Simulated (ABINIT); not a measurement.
# BaO: electron bands

BaO (space group Fm3̄m, No. 225); a = 5.500 Å. These bands were computed with LDA in ABINIT (a plane-wave cutoff of 980 eV). Dots are the computed points. Zero is the top of the valence band.

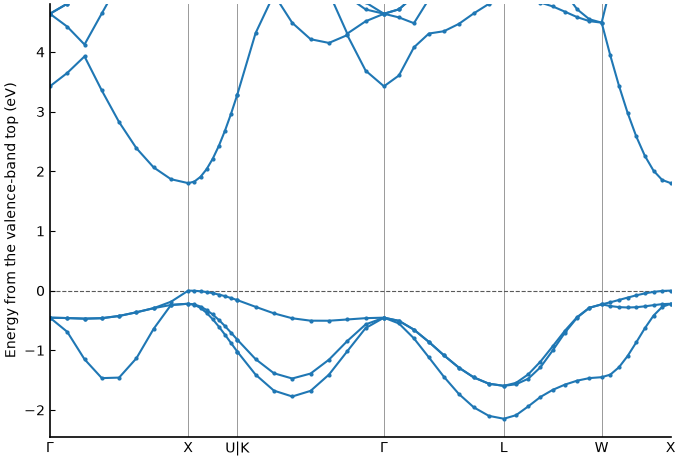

## Read from the plot

1. Where on the path is the highest filled state?
2. Where is the bottom of the conduction band?
3. Is the gap on this path direct, and how large is it?

## Answers

1. At X.
2. At X.
3. Direct, 1.80 eV.

LDA as a rule gives too small a gap, so the measured one is probably larger. Spin–orbit coupling isn't included.

Measured cost of this study's runs, whether or not they are used above (ABINIT, LDA, BaO, 2 atoms, cutoff 36 Ha), all on 4 MPI ranks of Arm Neoverse V1, shared host:

| run | k-mesh | wall time |
| --- | --- | --- |
| SCF | 6×6×6 | 7.7 s |
| bands | – | 8.9 s |

Each time is that of one step. Some steps read the files of earlier runs, which need not all be listed here.
